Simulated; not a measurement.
# PrZn: from a guess to a relaxed structure

The task: take a trial cell of PrZn to zero force and stress.

Computed with an electronic-structure code (DFT PBE, scalar-relativistic, plane waves, PAW; 4f electrons in the core of a trivalent norm-conserving potential, unless a step's input says otherwise).

2 further runs of the same task are left out: 1 that didn't finish, 1 set aside as unsound or not needed.

### Step 1. The structure to begin with

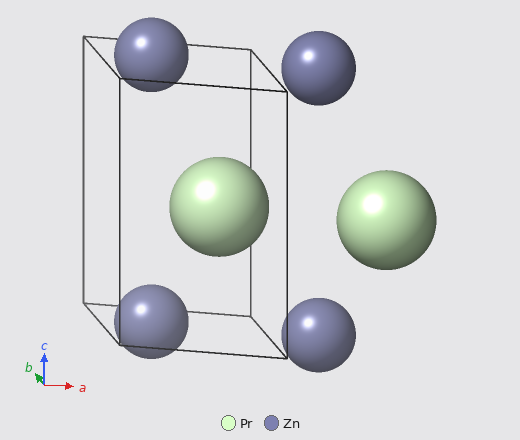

The starting structure, seen slightly off an axis (praseodymium light green, zinc blue). 2×1×1 cells are drawn. Atoms on the faces are drawn again on the opposite ones.

Coordinates:

```cif
data_structure
_symmetry_space_group_name_H-M 'P-6m2'
_symmetry_Int_Tables_number 187
_cell_length_a 3.3775
_cell_length_b 3.3775
_cell_length_c 5.2852
_cell_angle_alpha 90.000
_cell_angle_beta 90.000
_cell_angle_gamma 120.000
_cell_volume 52.21
loop_
_atom_site_label
_atom_site_type_symbol
_atom_site_symmetry_multiplicity
_atom_site_Wyckoff_symbol
_atom_site_fract_x
_atom_site_fract_y
_atom_site_fract_z
_atom_site_occupancy
Pr1 Pr 1 f 0.66667 0.33333 0.50000 1
Zn1 Zn 1 c 0.33333 0.66667 0.00000 1
```

Recipe of the guess: species swapped into a database cell of HfTi (P-6m2, No. 187), with Pr on the Hf sites and Zn on the Ti sites. The dimensions are guesses.

### Step 2. A first look at the guess

Input file input.yaml:

```yaml
crystal:
  lattice:
    - [3.37748662, 0.0, 0.0]
    - [-1.68874331, 2.92498921, 0.0]
    - [0.0, 0.0, 5.28515083]
  atoms:
    - { symbol: Pr, position: [0.66666667, 0.33333333, 0.5] }
    - { symbol: Zn, position: [0.33333333, 0.66666667, 0.0] }
basis:
  ecutwfc: 660
kpoints:
  mp_grid: { grid: [6, 6, 4] }
hamiltonian:
  xc: pbe
  pseudopotentials:
    kind: paw
    paw: { Pr: "pseudopotentials/pbe/nc/lanthanide_3plus/Pr.nc.paw" }
scf:
  occupations: { method: gaussian, width: 0.1 }
  lower_state_search: "off"
output:
  forces: true
  stress: true
  eigenvalues: true
```

Launch:

```bash
$ dft run input.yaml --threads 1 --pin off --max-ram 2560MiB --backend cpu --events-out ev --progress --plain --runs-dir out
```

The log of the run, shortened:

```text
[...]
SCF converged after 9 iterations
Free energy (F): -4321.536165 eV
[...]
E sigma→0 (E₀):  -4321.529744 eV
Entropy (-TS):   -0.012842 eV (-6.421 meV/atom)
Fermi energy:    10.279573 eV
[...]
--- Forces (eV/Å), atoms counted from 1 ---
  atom   1  Pr     0.00000000    -0.00000000     0.00000000
  atom   2  Zn    -0.00000000     0.00000000     0.00000000
[...]
--- Stress (GPa, compression-positive) ---
        2.923297       0.000000       0.000000
       -0.000000       2.923297       0.000000
        0.000000       0.000000      -4.398869
  P = ⅓ Tr σ = 0.4826 GPa (4.826 kbar)
--- Band table (eV; the first three rows and the last of 21) ---
  k-point 0: bands = ["-26.0675", "-8.0748", "-7.1014", "-7.1014", "3.4038", "3.5316", "3.5316", "3.6097", "3.6097", "4.0601", "8.7670", "11.1844", "12.0816", "12.0816", "15.3367", "15.3367"]
[...]
```

It took 3.4 s on 1 thread of Arm Neoverse V2, shared host; peak memory 0.32 GiB.

Read-out: pressure 0.5 GPa, largest force 0.00 eV/Å, gap on this mesh none (metal). The coarse relaxation is skipped.

### Step 3. Relaxation on the finer mesh

Changes to input.yaml since step 2:

```diff
@@ -11,3 +11,3 @@
 kpoints:
-  mp_grid: { grid: [6, 6, 4] }
+  mp_grid: { grid: [18, 18, 10] }
 hamiltonian:
@@ -19,3 +19,2 @@
   occupations: { method: gaussian, width: 0.1 }
-  lower_state_search: "off"
 output:
@@ -24 +23,10 @@
   eigenvalues: true
+  write_density: true
+  write_potential: true
+  elf: true
+  volumetric_format: npy
+relax:
+  adjacent_minimum: "off"
+  f_tol: 0.01
+  max_steps: 80
+  cell: { stress_tol: 0.05 }
```

Launch:

```bash
$ dft run input.yaml --threads 1 --pin off --max-ram 2560MiB --backend cpu --events-out ev --progress --plain --runs-dir out
```

The log of the run:

```text
Warning: RAYON_NUM_THREADS=1 ignored (pool sized by the plan → 1); use --threads N
Pr: read from a norm-conserving record beside PAW files; such a site has no one-centre terms, and under a hybrid no exact exchange with its core (scaled_semilocal), whatever hamiltonian.pseudopotentials.frozen_core_exchange says
Engine: dft, aarch64-unknown-linux-gnu
Pseudopotentials: kind: paw
Pseudopotential: Pr, nc, valence charge 11, recommended cutoff 653.07327 eV (normal), <dir>
Pseudopotential: Zn, paw, valence charge 12, recommended cutoff 420 eV (normal), Zn.paw
Functional definition: PBE
  parameter kappa = 0.804
  parameter beta = 0.06672455060314922
  exchange = pbe_x(kappa = kappa, mu = beta*pi^2/3)
  correlation = pbe_c(beta = beta)
Crystal: 2 atoms, lattice volume = 52.213 Å³
Basis set: ecut = 660 eV, 1973 PW (Γ), exchange–correlation on 60×60×90 points (8 copies of the dense FFT grid, shifted against one another)
Bands: 16, of which v1, the nominal top of the filled ones, is band 12 counted from 1 (11 counted from 0)
Symmetry: 12 space group operations
Space group: P-6m2 (ITA 187), of the structure as read, at distance tolerance 3.7e-5 Å
k-points: 222 of 3240 (time reversal used)
Non-local potential: Pr, projectors of the file, l = 0: 2, l = 1: 2, l = 2: 2, l = 3: 1
Non-local potential: Zn, projectors of the file, l = 0: 2, l = 1: 2, l = 2: 3, l = 3: 1
PAW form: soft (Blöchl's): semilocal exchange-correlation on the pseudo side does not see the compensation charge
PAW one-centre angular grid: Zn, 590 points (default); XC on 64 Gauss nodes
Initial density: superposition of atomic densities (chi_scale 0.1, normalization cell, long waves kept (reshape's long-wave potential 0.00 eV rms))
Initial wavefunctions: pseudopotential atomic-orbital guess
Functional: x = pbe(κ = 0.804, μ = 0.2195149727645171), c = pbe(β = 0.06672455060314922)
SCF iter   1: F=—  HF=-4324.139698 eV  |F-HF|=—  |Δ(HF+E_count)|=         —  Δρ=1.01e-1  dr2=1.29e1  ethr=3.10e-3  ⟨swp⟩=6.0  Hψ=20239  notcnv=0
preconditioner: auto → Kerker (q_TF=auto, 2.380 Å⁻¹)  [metal: Δε(μ)=0.010 eV  Ē_g=9.817 eV  σ=0.100 eV  W_gap=0.05  n_scr=10 (ndim 8)  ℏωp=23.5 eV  f_vac=0.000  D(μ)=1.77/eV (n_scr^D=22)]
SCF iter   2: F=—  HF=-4322.476562 eV  |F-HF|=—  |Δ(HF+E_count)|=    1.66e0  Δρ=4.52e-2  dr2=4.14e0  ethr=3.10e-3  ⟨swp⟩=3.0  Hψ=8797  notcnv=0  defer=41
SCF iter   3: F=—  HF=-4321.828321 eV  |F-HF|=—  |Δ(HF+E_count)|=   6.48e-1  Δρ=4.29e-2  dr2=8.33e-1  ethr=3.10e-3  ⟨swp⟩=3.0  Hψ=8754  notcnv=0  defer=26
SCF iter   4: F=—  HF=-4321.557273 eV  |F-HF|=—  |Δ(HF+E_count)|=   2.71e-1  Δρ=1.29e-2  dr2=7.09e-2  ethr=3.10e-3  ⟨swp⟩=3.0  Hψ=8446  notcnv=0  defer=21
SCF iter   5: F=—  HF=-4321.535604 eV  |F-HF|=—  |Δ(HF+E_count)|=   2.17e-2  Δρ=3.49e-3  dr2=3.97e-3  ethr=3.08e-4  ⟨swp⟩=2.1  Hψ=7980  notcnv=0  defer=33
SCF iter   6: F=—  HF=-4321.535336 eV  |F-HF|=—  |Δ(HF+E_count)|=   2.69e-4  Δρ=3.08e-3  dr2=2.65e-3  ethr=1.73e-5  ⟨swp⟩=2.0  Hψ=4629  notcnv=0  defer=33
SCF iter   7: F=—  HF=-4321.535137 eV  |F-HF|=—  |Δ(HF+E_count)|=   1.99e-4  Δρ=1.08e-3  dr2=3.69e-4  ethr=1.15e-5  ⟨swp⟩=2.0  Hψ=4631  notcnv=0  defer=33
SCF iter   8: F=—  HF=-4321.535046 eV  |F-HF|=—  |Δ(HF+E_count)|=   9.12e-5  Δρ=2.57e-4  dr2=2.33e-5  ethr=1.60e-6  ⟨swp⟩=2.0  Hψ=4645  notcnv=0  defer=33
SCF iter   9: F=—  HF=-4321.535039 eV  |F-HF|=—  |Δ(HF+E_count)|=   7.04e-6  Δρ=4.11e-5  dr2=6.16e-7  ethr=1.01e-7  ⟨swp⟩=2.0  Hψ=4876  notcnv=0  defer=33
SCF iter  10: F=-4321.535039 eV  HF=-4321.535039 eV  |F-HF|=4.15e-10  |Δ(HF+E_count)|=   5.12e-8  Δρ=4.92e-6  dr2=7.12e-9  ethr=4.35e-10  ⟨swp⟩=12.0  Hψ=32784  notcnv=0
SCF 1 converged in 10 iterations: F = -4321.535039 eV  dr2 = 7.12e-9
relax step   1: F+E_penalty+E_count = -4321.53503851 eV  Δ(F+E_penalty+E_count) = +0.000e0 eV  max|allowed force component| = 1.203e-16 eV/Å  Δτ_max = 0.0000 Å  P = +0.657 GPa  Ω = 52.213 Å³  (10 SCF iters, dr2 threshold 1.00e-7 eV, accepted)
Crystal: 2 atoms, lattice volume = 52.906 Å³
Basis set: ecut = 660 eV, 2031 PW (Γ), exchange–correlation on 60×60×90 points (8 copies of the dense FFT grid, shifted against one another)
Initial density: handed on by an earlier stage of this run
Initial wavefunctions: those handed on with the density
iter 1 solved again at ethr=1.79e-4 eV; its pass at ethr=3.10e-3 eV (dr2=4.12e-2 eV) is discarded
SCF iter   1: F=—  HF=-4321.647770 eV  |F-HF|=—  |Δ(HF+E_count)|=         —  Δρ=5.13e-3  dr2=4.18e-2  ethr=1.79e-4  ⟨swp⟩=1.9  Hψ=31714  notcnv=0
preconditioner: auto → none  [metal: Δε(μ)=0.018 eV  Ē_g=11.661 eV  σ=0.100 eV  W_gap=0.10  n_scr=8 (ndim 8)  ℏωp=23.4 eV  f_vac=0.000  D(μ)=1.88/eV (n_scr^D=22)]
SCF iter   2: F=—  HF=-4321.641217 eV  |F-HF|=—  |Δ(HF+E_count)|=   6.55e-3  Δρ=2.86e-3  dr2=1.57e-2  ethr=1.79e-4  ⟨swp⟩=2.4  Hψ=5244  notcnv=0
SCF iter   3: F=—  HF=-4321.637430 eV  |F-HF|=—  |Δ(HF+E_count)|=   3.79e-3  Δρ=9.55e-4  dr2=5.63e-4  ethr=6.84e-5  ⟨swp⟩=1.2  Hψ=5506  notcnv=0  defer=1
SCF iter   4: F=—  HF=-4321.637418 eV  |F-HF|=—  |Δ(HF+E_count)|=   1.19e-5  Δρ=5.21e-4  dr2=7.34e-5  ethr=2.45e-6  ⟨swp⟩=2.2  Hψ=6257  notcnv=0  defer=1
SCF iter   5: F=—  HF=-4321.637414 eV  |F-HF|=—  |Δ(HF+E_count)|=   4.08e-6  Δρ=1.56e-4  dr2=6.76e-6  ethr=3.19e-7  ⟨swp⟩=3.0  Hψ=6482  notcnv=0  defer=1
SCF iter   6: F=—  HF=-4321.637417 eV  |F-HF|=—  |Δ(HF+E_count)|=   2.86e-6  Δρ=4.47e-5  dr2=6.93e-7  ethr=2.94e-8  ⟨swp⟩=2.2  Hψ=5998  notcnv=0  defer=1
SCF iter   7: F=-4321.637417 eV  HF=-4321.637417 eV  |F-HF|=4.88e-9  |Δ(HF+E_count)|=   5.26e-8  Δρ=4.99e-6  dr2=6.04e-9  ethr=8.70e-10  ⟨swp⟩=15.5  Hψ=38276  notcnv=0
SCF 2 converged in 7 iterations: F = -4321.637417 eV  dr2 = 6.04e-9
  Residual-converged pass: ⟨swp⟩=1.0  Hψ=4444  notcnv=0  max |occ|·‖R‖ = 7.1e-9 eV (tolerance 1.0e-8 eV)  dr2=6.04e-9  dr2_onsite=8.75e-10  max |Δocc| = 1.5e-10
relax step   2: F+E_penalty+E_count = -4321.63741726 eV  Δ(F+E_penalty+E_count) = -1.024e-1 eV  max|allowed force component| = 1.434e-16 eV/Å  Δτ_max = 0.0000 Å  P = +0.522 GPa  Ω = 52.906 Å³  energy of the carried Pulay correction = -9.399e-6 eV  (7 SCF iters, dr2 threshold 2.00e-7 eV, accepted)
Crystal: 2 atoms, lattice volume = 53.876 Å³
Basis set: ecut = 660 eV, 2055 PW (Γ), exchange–correlation on 60×60×90 points (8 copies of the dense FFT grid, shifted against one another)
iter 1 solved again at ethr=1.72e-4 eV; its pass at ethr=3.10e-3 eV (dr2=3.95e-2 eV) is discarded
SCF iter   1: F=—  HF=-4321.689029 eV  |F-HF|=—  |Δ(HF+E_count)|=         —  Δρ=4.96e-3  dr2=4.03e-2  ethr=1.72e-4  ⟨swp⟩=2.0  Hψ=32818  notcnv=0
preconditioner: auto → none  [metal: Δε(μ)=0.013 eV  Ē_g=11.648 eV  σ=0.100 eV  W_gap=0.08  n_scr=8 (ndim 8)  ℏωp=23.2 eV  f_vac=0.000  D(μ)=2.17/eV (n_scr^D=22)]
SCF iter   2: F=—  HF=-4321.680828 eV  |F-HF|=—  |Δ(HF+E_count)|=   8.20e-3  Δρ=2.66e-3  dr2=9.64e-3  ethr=1.72e-4  ⟨swp⟩=3.0  Hψ=5905  notcnv=0
SCF iter   3: F=—  HF=-4321.678456 eV  |F-HF|=—  |Δ(HF+E_count)|=   2.37e-3  Δρ=9.08e-4  dr2=5.15e-4  ethr=4.19e-5  ⟨swp⟩=2.2  Hψ=7132  notcnv=0  defer=1
SCF iter   4: F=—  HF=-4321.678417 eV  |F-HF|=—  |Δ(HF+E_count)|=   3.99e-5  Δρ=5.93e-4  dr2=9.96e-5  ethr=2.24e-6  ⟨swp⟩=3.1  Hψ=7864  notcnv=0  defer=1
SCF iter   5: F=—  HF=-4321.678405 eV  |F-HF|=—  |Δ(HF+E_count)|=   1.11e-5  Δρ=1.39e-4  dr2=5.37e-6  ethr=4.33e-7  ⟨swp⟩=3.6  Hψ=6585  notcnv=0  defer=1
SCF iter   6: F=—  HF=-4321.678408 eV  |F-HF|=—  |Δ(HF+E_count)|=   2.32e-6  Δρ=3.54e-5  dr2=3.43e-7  ethr=2.34e-8  ⟨swp⟩=2.5  Hψ=7124  notcnv=0  defer=1
SCF iter   7: F=-4321.678408 eV  HF=-4321.678408 eV  |F-HF|=2.74e-9  |Δ(HF+E_count)|=   1.47e-7  Δρ=3.42e-6  dr2=3.35e-9  ethr=8.70e-10  ⟨swp⟩=16.4  Hψ=39866  notcnv=0
SCF 3 converged in 7 iterations: F = -4321.678408 eV  dr2 = 3.35e-9
relax step   3: F+E_penalty+E_count = -4321.67840790 eV  Δ(F+E_penalty+E_count) = -4.099e-2 eV  max|allowed force component| = 9.021e-17 eV/Å  Δτ_max = 0.0000 Å  P = +0.517 GPa  Ω = 53.876 Å³  energy of the carried Pulay correction = -2.404e-5 eV  (7 SCF iters, dr2 threshold 2.00e-7 eV, accepted)
[... 12 lines left out ...]
relax step   4: F+E_penalty+E_count = -4321.68122983 eV  Δ(F+E_penalty+E_count) = -2.822e-3 eV  max|allowed force component| = 5.782e-17 eV/Å  Δτ_max = 0.0000 Å  P = -0.393 GPa  Ω = 55.345 Å³  energy of the carried Pulay correction = -5.134e-5 eV  (6 SCF iters, dr2 threshold 2.00e-7 eV, accepted)
[... 11 lines left out ...]
relax step   5: F+E_penalty+E_count = -4321.68246023 eV  Δ(F+E_penalty+E_count) = -1.230e-3 eV  max|allowed force component| = 4.395e-17 eV/Å  Δτ_max = 0.0000 Å  P = -0.015 GPa  Ω = 55.001 Å³  energy of the carried Pulay correction = -4.408e-5 eV  (6 SCF iters, dr2 threshold 2.00e-7 eV, accepted)
[... 9 lines left out ...]
relax step   6: F+E_penalty+E_count = -4321.68247752 eV  Δ(F+E_penalty+E_count) = -1.729e-5 eV  max|allowed force component| = 4.163e-17 eV/Å  Δτ_max = 0.0000 Å  P = +0.003 GPa  Ω = 55.010 Å³  energy of the carried Pulay correction = -4.412e-5 eV  (5 SCF iters, dr2 threshold 7.24e-9 eV, accepted)
[... 11 lines left out ...]
relax step   7: F+E_penalty+E_count = -4321.68307408 eV  Δ(F+E_penalty+E_count) = -5.966e-4 eV  max|allowed force component| = 6.823e-17 eV/Å  Δτ_max = 0.0000 Å  P = +0.036 GPa  Ω = 55.010 Å³  stress off target by 5.15e-2 GPa  SCF on the basis re-selected at this cell (its energy is not comparable with the rows above)  (6 SCF iters)
[... 11 lines left out ...]
relax step   8: F+E_penalty+E_count = -4321.68309979 eV  Δ(F+E_penalty+E_count) = -2.571e-5 eV  max|allowed force component| = 2.776e-17 eV/Å  Δτ_max = 0.0000 Å  P = +0.005 GPa  Ω = 55.093 Å³  energy of the carried Pulay correction = -1.528e-6 eV  (6 SCF iters, dr2 threshold 6.63e-9 eV, accepted)
iter 1 solved again at ethr=6.53e-8 eV; its pass at ethr=3.10e-3 eV (dr2=1.50e-5 eV) is discarded
SCF iter   1: F=—  HF=-4321.683101 eV  |F-HF|=—  |Δ(HF+E_count)|=         —  Δρ=1.18e-6  dr2=1.85e-10  ethr=6.53e-8  ⟨swp⟩=3.2  Hψ=30901  notcnv=0
eigensolver tolerance schedule: the retry pair's looser diagonalisation over-reported the residual by 80981.56 of it (diagonalisation noise at an unbounded share of the residual, at the tolerance the schedule requests for it); recorded, not acted on — ethr = c·dr2/N_el stays at c = 1.0e-1
preconditioner: auto → none  [metal: Δε(μ)=0.021 eV  Ē_g=11.541 eV  σ=0.100 eV  W_gap=0.12  n_scr=8 (ndim 8)  ℏωp=22.9 eV  f_vac=0.000  D(μ)=2.38/eV (n_scr^D=22)]
SCF iter   2: F=—  HF=-4321.683101 eV  |F-HF|=—  |Δ(HF+E_count)|=   1.89e-7  Δρ=6.41e-7  dr2=6.91e-11  ethr=1.00e-12  ⟨swp⟩=4.6  Hψ=11115  notcnv=0
SCF iter   3: F=-4321.683101 eV  HF=-4321.683101 eV  |F-HF|=1.09e-11  |Δ(HF+E_count)|=  8.64e-11  Δρ=2.12e-7  dr2=1.52e-11  ethr=1.00e-12  ⟨swp⟩=6.6  Hψ=22046  notcnv=0
SCF 9 converged in 3 iterations: F = -4321.683101 eV  dr2 = 1.52e-11
relax step   9: F+E_penalty+E_count = -4321.68310127 eV  Δ(F+E_penalty+E_count) = -1.481e-6 eV  max|allowed force component| = 2.776e-17 eV/Å  Δτ_max = 0.0000 Å  P = +0.005 GPa  Ω = 55.093 Å³  stress off target by 5.89e-3 GPa  SCF on the basis re-selected at this cell (its energy is not comparable with the rows above)  (3 SCF iters)
basis re-selected at this cell: Δ(F+E_penalty+E_count) = -1.481e-6 eV, ΔP = -0.000 GPa vs the last step (what re-selecting the basis moved, of the pressure what is left beyond the Pulay correction that the steps carried, after the strain that the cell walked since its last selection, with what the two solves' SCF thresholds leave and, on support functions, any second-order correction that the steps lacked; it is no measure of the basis error at this ecutwfc). This SCF's stress stands 5.89e-3 GPa from its target on what of the cell is left free (relax.cell.stress_tol is 5.00e-2 GPa) and its largest allowed force component is 2.78e-17 eV/Å (relax.f_tol is 1.00e-2 eV/Å): within both
SCF converged after 3 iterations
Free energy (F): -4321.683101 eV
Harris-Foulkes:  -4321.683101 eV  (|F-HF|=1.09e-11)
Internal energy: -4321.671193 eV  (E = F + TS)
E sigma→0 (E₀):  -4321.677147 eV
Entropy (-TS):   -0.011908 eV (-5.954 meV/atom)
Fermi energy:    9.685215 eV
--- Per-component energies (eV) ---
  E_band       = -38.627107
  E_kinetic    = 364.116421
  E_local      = -2246.058732  (includes V_loc(G=0)·N_el)
  E_nonlocal   = 672.319859
  E_hartree    = 893.698533
  E_xc         = -370.371347
  E_vxc        = -225.979018  (∫ρ·V_xc dr)
  E_paw        = -1823.930912  (= ΣΔE_a)
  E_vpaw       = -390.422596  (= ΣTr[D̂ρ^β])
  E_aug_tail   = 0.000021  (compensation charges beyond the density's cutoff)
  E_ewald      = -1811.445036
  E_smearing   = -0.011908  (= −TS)
  E_closure    = -0.000000  (closes the sum)
  Σ components = -4321.683101   (vs F -4321.683101, Δ=0.00e0)
--- Forces (eV/Å), atoms counted from 1 ---
  atom   1  Pr    -0.00000000     0.00000000     0.00000000
  atom   2  Zn    -0.00000000     0.00000000     0.00000000
  max |Σ_I F_I| component: 9.25e-17 eV/Å
--- Stress (GPa, compression-positive) ---
        0.005886      -0.000000      -0.000000
        0.000000       0.005886      -0.000000
       -0.000000      -0.000000       0.002832
  P = ⅓ Tr σ = 0.0049 GPa (0.049 kbar)
--- Band table (eV; the first three rows and the last of 222) ---
  k-point 0: bands = ["-26.7073", "-8.7085", "-8.2053", "-8.2053", "2.7355", "2.8172", "2.8172", "2.8398", "2.8398", "3.6274", "8.7469", "11.1102", "11.1102", "11.6739", "13.7597", "13.7597"]
  k-point 1: bands = ["-26.7071", "-8.7187", "-8.2050", "-8.2050", "2.7402", "2.8133", "2.8133", "2.8420", "2.8420", "3.7306", "8.6316", "11.1390", "11.1390", "11.6064", "13.6792", "13.6792"]
  k-point 2: bands = ["-26.7064", "-8.7452", "-8.2041", "-8.2041", "2.7523", "2.8063", "2.8063", "2.8445", "2.8445", "4.0280", "8.2813", "11.2189", "11.2189", "11.4932", "13.4809", "13.4809"]
  k-point 221: bands = ["-26.5945", "-8.8429", "-8.8315", "-8.6028", "2.7810", "2.8230", "2.8532", "2.8567", "2.8648", "6.5922", "8.3277", "9.7584", "10.8239", "11.2820", "13.3407", "15.7860"]
--- Relaxed structure (7 steps of the walk, 7 accepted, 2 SCFs on fresh bases) ---
  F+E_penalty+E_count = -4321.68310127 eV   max|allowed force component| = 2.776e-17 eV/Å   (the final SCF, on the basis selected at the relaxed cell)
  cell:  # Å, volume = 55.0927 Å³
    - [3.6804308703121227, -9.281989796711911e-34, 0.0]
    - [-1.8402154351560613, 3.1873466305627693, 0.0]
    - [0.0, 0.0, 4.696408498181564]
  atoms:
    - { symbol: Pr, position: [0.6666666666666667, 0.33333333333333337, 0.5] }
    - { symbol: Zn, position: [0.3333333333333334, 0.6666666666666667, 0.0] }
```

Run time: 6 min. Hardware: 1 thread of Arm Neoverse V2, shared host; peak memory 0.73 GiB.

The steps of the relaxation:

```csv
step,E - E(step 1) (eV/cell),largest force component (eV/Å),pressure (GPa),volume (Å³)
1,0.0000,0.0000,0.66,52.21
2,-0.1024,0.0000,0.52,52.91
3,-0.1434,0.0000,0.52,53.88
4,-0.1462,0.0000,-0.39,55.34
5,-0.1474,0.0000,-0.01,55.00
6,-0.1474,0.0000,0.00,55.01
7,-0.1480,0.0000,0.04,55.01
8,-0.1481,0.0000,0.00,55.09
9,-0.1481,0.0000,0.00,55.09
```

Step 1 is the start. Steps 7, 9 each repeat the geometry before them on a plane-wave basis chosen anew, so the energy can jump there without any move.

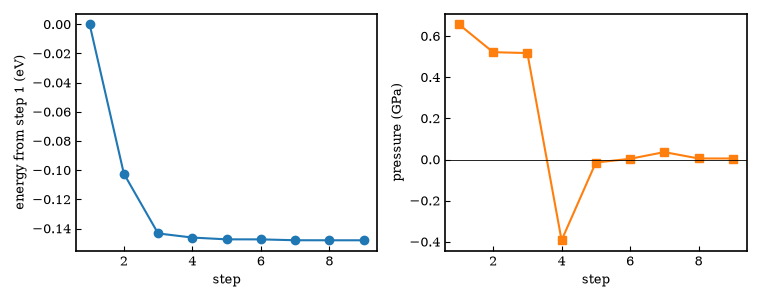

Energy and pressure along the relaxation.

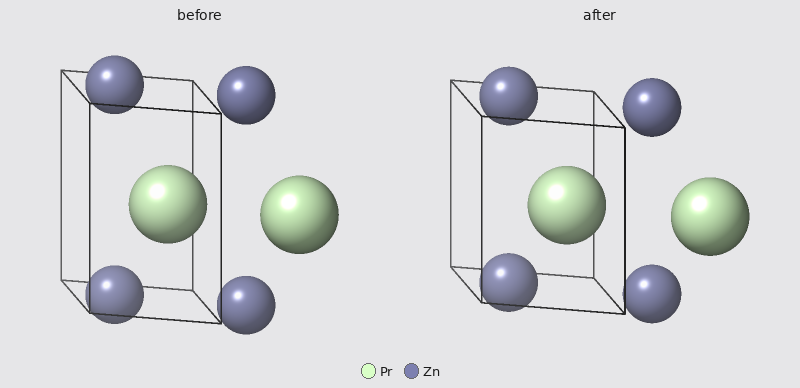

The structure before (left) and after (right) the relaxation, drawn at the same scale.

|  | before | after | change |
| --- | --- | --- | --- |
| a (Å) | 3.377 | 3.680 | +9.0 % |
| b (Å) | 3.377 | 3.680 | +9.0 % |
| c (Å) | 5.285 | 4.696 | -11.1 % |
| volume (Å³/atom) | 26.11 | 27.55 | +5.5 % |
| shortest distance (Å) | 3.284 | 3.167 | -3.6 % |
| space group (0.01 Å) | P-6m2 | P-6m2 | same |

The run keeps the 12 symmetry operations of the start, so it could not have lowered the symmetry.

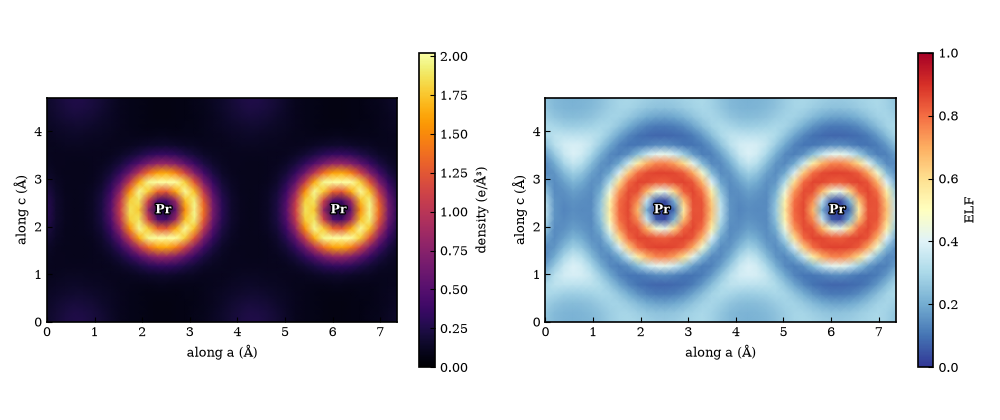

Density (left) and ELF (right) in a lattice plane of the grid's cell (edges 3.68 and 4.70 Å, at 0.333 of the third edge), which holds Pr. Only atoms in the plane are labelled. Both are smooth fields of the valence electrons: close to the nuclei they are not physical.

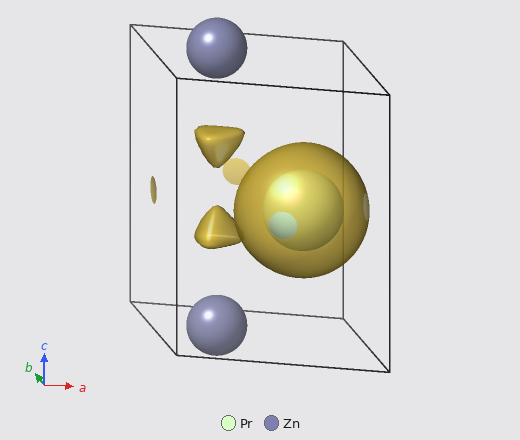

Surface of ELF = 0.54, drawn in one cell.

Outside the cores ELF peaks at 0.60 beside Zn, off the lines to its neighbours, 1.6 Å from Zn.

(Continued in part 2 of 2.)
